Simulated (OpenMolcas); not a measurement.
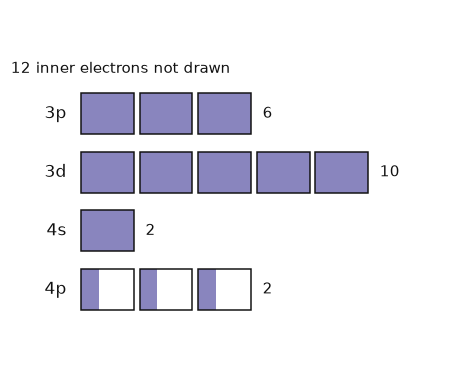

The outer shells of the leading configuration of the lowest level: a box for each of the 2l + 1 orbitals, shaded by the share of the shell that is filled, with the electron count at the right.

Br³⁺: multiconfigurational calculation

Br³⁺. Computed at this level: state-averaged SS-CASPT2, IPEA shift 0, imaginary shift 0.1 hartree, closed shells 3d 4s correlated, active space 2 electrons in the shell 4p, basis ANO-RCC-VTZP, DKH2 scalar Hamiltonian, spin-orbit coupling by RASSI with atomic mean-field integrals (OpenMolcas).

## Summary

| quantity | value |
| --- | --- |
| outcome | converged |
| lowest level | 4p² ³P₀ |
| first excited level | 4p² ³P₁, 2,369 cm⁻¹ |
| energy of the lowest spin-free term | −2602.00223 hartree |
| energy of the lowest spin-orbit level | −2602.02077 hartree |
| CASPT2 correlation energy | −0.1127 hartree |
| largest spread among components of a term | 3.5 cm⁻¹ |
| lowest reference weight | 0.954 |
| hardware | 1 CPU thread, shared host |
| wall time | 0.58 s |

## Notes

The run is of multi-state type; this report uses its single-state energies. Limits: closed s shell leaves the highest p terms too high; only configurations of the active space are included.

## Input file
```
&GATEWAY
Coord
1

Br 0.0 0.0 0.0
Basis=ANO-RCC-VTZP
Group=XYZ
NoMove
AngMom=0.0 0.0 0.0
AMFI
&SEWARD
&RASSCF
FileOrb=start.orb
Symmetry=1
Spin=3
nActEl=2 0 0
Inactive=9 6
Ras2=0 3
CIRoot=3 3 1
SDav=3
CIMx=300
Iter=120 100
PrWF=0.3
OrbListing=Nothing
MaxOrb=0
Atom
>>> COPY $Project.JobIph JOB001
&RASSCF
FileOrb=start.orb
Symmetry=1
Spin=1
nActEl=2 0 0
Inactive=9 6
Ras2=0 3
CIRoot=6 6 1
SDav=6
CIMx=300
Iter=120 100
PrWF=0.3
OrbListing=Nothing
MaxOrb=0
Atom
>>> COPY $Project.JobIph JOB002
&RASSI
NrOfJobIphs=2 3 6
1 2 3
1 2 3 4 5 6
IphNames
JOB001
JOB002
EJob
SpinOrbit
DIPRint=1.0
SOCoupling=1000.0
Subsets=2
MEES
Property=10
'ANGMOM' 1 'ANGMOM' 2 'ANGMOM' 3 'MLTPL  1' 1 'MLTPL  1' 2 'MLTPL  1' 3
'AMFI' 1 'AMFI' 2 'AMFI' 3 'MLTPL  2' 6
SOProperty=3
'ANGMOM' 1 'ANGMOM' 2 'ANGMOM' 3
>>> COPY JOB001 $Project.JobIph
&CASPT2
Multistate=3 1 2 3
Frozen=3 6
IPEA=0.0
Imaginary=0.1
MaxIter=60
WThr=0.0 0.3 0.05
PrWF=0.5
NoMix
>>> COPY JOB002 $Project.JobIph
&CASPT2
Multistate=6 1 2 3 4 5 6
Frozen=3 6
IPEA=0.0
Imaginary=0.1
MaxIter=60
WThr=0.0 0.3 0.05
PrWF=0.5
NoMix
```

The file start.orb holds starting orbitals from an earlier step. A driver script formed the levels outside the program, from RASSI's spin-orbit matrix and the CASPT2 energies (for multi-state variants, the effective Hamiltonian), averaged over the components of each term or state. The log and the time are those of the CASPT2 step.

## Output (extracts)
```
--- CASPT2 ---
Orbital specifications:
      -----------------------

      Symmetry species                           1   2
                                                ag  au
      Frozen orbitals                            3   6
      Inactive orbitals                          6   0
      Active orbitals                            0   3
      Secondary orbitals                        12  13
      Deleted orbitals                           0   0
      Number of basis functions                 21  22
Type of calculation                        MS-CASPT2
      Fock operator                              state-specific
      IPEA shift                                 0.00
      Real shift                                 0.00
      Imaginary shift                            0.10
      The input orbitals will be transformed to quasi-canonical
Reference energy:       -2601.8895408974
      E2 (Non-variational):      -0.1125436575
      Shift correction:          -0.0001477922
      E2 (Variational):          -0.1126914497
      Total energy:           -2602.0022323471
      Residual norm:              0.0000004748
      Reference weight:           0.96623
      Contributions to the CASPT2 correlation energy
      Active & Virtual Only:         -0.0068544865
      One Inactive Excited:          -0.0538865442
      Two Inactive Excited:          -0.0518026269
Reference energy:       -2601.8895408973
      E2 (Non-variational):      -0.1125436575
      Shift correction:          -0.0001477922
      E2 (Variational):          -0.1126914497
      Total energy:           -2602.0022323471
      Residual norm:              0.0000004748
      Reference weight:           0.96623
      Contributions to the CASPT2 correlation energy
      Active & Virtual Only:         -0.0068544865
      One Inactive Excited:          -0.0538865442
      Two Inactive Excited:          -0.0518026269
::    CASPT2 Root  1     Total energy:  -2602.00223235
::    CASPT2 Root  2     Total energy:  -2602.00223235
::    CASPT2 Root  3     Total energy:  -2602.00223235
::    MS-CASPT2 Root  1     Total energy:  -2602.00223235
::    MS-CASPT2 Root  2     Total energy:  -2602.00223235
::    MS-CASPT2 Root  3     Total energy:  -2602.00223235
--- CASPT2 ---
Orbital specifications:
      -----------------------

      Symmetry species                           1   2
                                                ag  au
      Frozen orbitals                            3   6
      Inactive orbitals                          6   0
      Active orbitals                            0   3
      Secondary orbitals                        12  13
      Deleted orbitals                           0   0
      Number of basis functions                 21  22
Type of calculation                        MS-CASPT2
      Fock operator                              state-specific
      IPEA shift                                 0.00
      Real shift                                 0.00
      Imaginary shift                            0.10
      The input orbitals will be transformed to quasi-canonical
Reference energy:       -2601.8249589826
      E2 (Non-variational):      -0.1226613645
      Shift correction:          -0.0001775265
      E2 (Variational):          -0.1228388911
      Total energy:           -2601.9477978736
      Residual norm:              0.0000002749
      Reference weight:           0.96120
      Contributions to the CASPT2 correlation energy
      Active & Virtual Only:         -0.0145959253
      One Inactive Excited:          -0.0559282409
      Two Inactive Excited:          -0.0521371984
Reference energy:       -2601.8249589826
      E2 (Non-variational):      -0.1226613645
      Shift correction:          -0.0001775265
      E2 (Variational):          -0.1228388910
      Total energy:           -2601.9477978736
      Residual norm:              0.0000002749
      Reference weight:           0.96120
      Contributions to the CASPT2 correlation energy
      Active & Virtual Only:         -0.0145959253
      One Inactive Excited:          -0.0559282409
      Two Inactive Excited:          -0.0521371984
::    CASPT2 Root  1     Total energy:  -2601.94779787
::    CASPT2 Root  2     Total energy:  -2601.94779787
::    CASPT2 Root  3     Total energy:  -2601.94779785
::    CASPT2 Root  4     Total energy:  -2601.94779787
::    CASPT2 Root  5     Total energy:  -2601.94778207
::    CASPT2 Root  6     Total energy:  -2601.86635326
::    MS-CASPT2 Root  1     Total energy:  -2601.94779902
::    MS-CASPT2 Root  2     Total energy:  -2601.94779788
::    MS-CASPT2 Root  3     Total energy:  -2601.94779787
::    MS-CASPT2 Root  4     Total energy:  -2601.94779682
::    MS-CASPT2 Root  5     Total energy:  -2601.94778943
::    MS-CASPT2 Root  6     Total energy:  -2601.86634579
```

## Spin-orbit levels, grouped by J and assigned

| Configuration | Level | E (eV) | LS purity (%) | Landé g |
| --- | --- | --- | --- | --- |
| 4p² | ³P₀ | 0 | 98 | – |
| 4p² | ³P₁ | 0.2937 | 100 | 1.501 |
| 4p² | ³P₂ | 0.6499 | 95 | 1.478 |
| 4p² | ¹D₂ | 2.051 | 95 | 1.023 |
| 4p² | ¹S₀ | 4.285 | 98 | – |

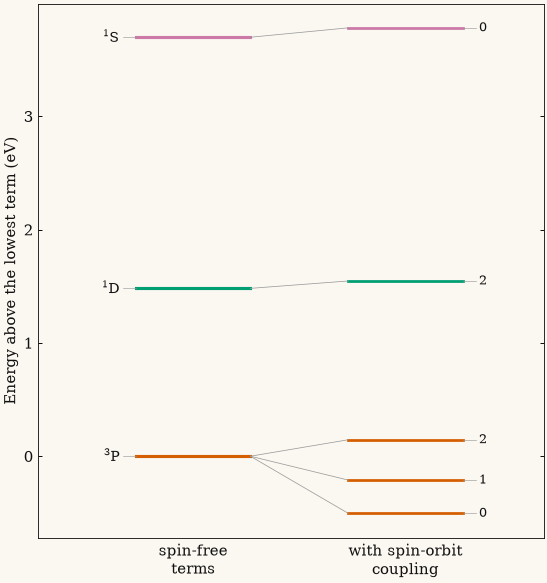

Terms of Br³⁺ without and with spin-orbit coupling; numbers at the right are J. ³P (at 0) splits over 0.650 eV into J = 0, 1, 2 from the bottom up (normal); ¹D (at 1.48 eV) gives the one level J = 2; ¹S (at 3.70 eV) gives the one level J = 0. The ground level lies 0.504 eV below the lowest term.

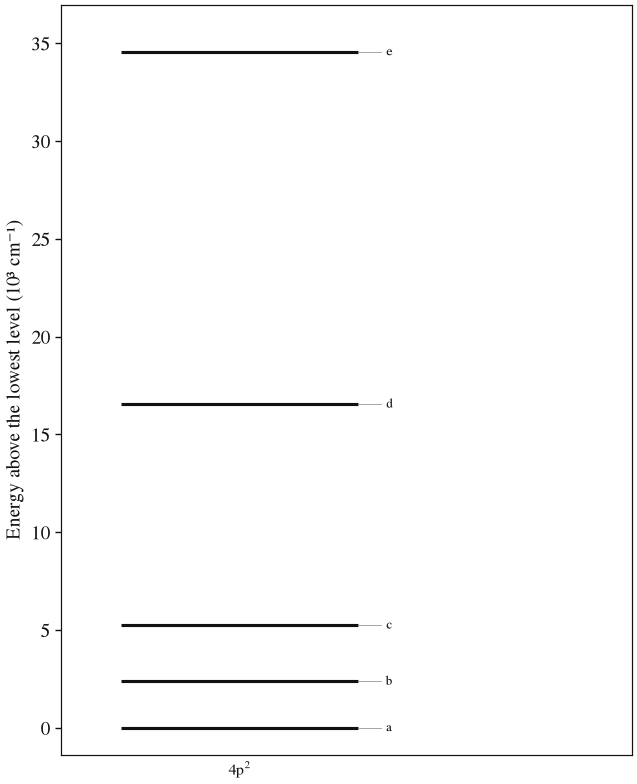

The lowest computed levels of Br³⁺, 5 of them lettered. a: 4p² ³P₀ at 0; b: 4p² ³P₁ at 2,370 cm⁻¹; c: 4p² ³P₂ at 5,240 cm⁻¹; d: 4p² ¹D₂ at 16,500 cm⁻¹; e: 4p² ¹S₀ at 34,600 cm⁻¹.
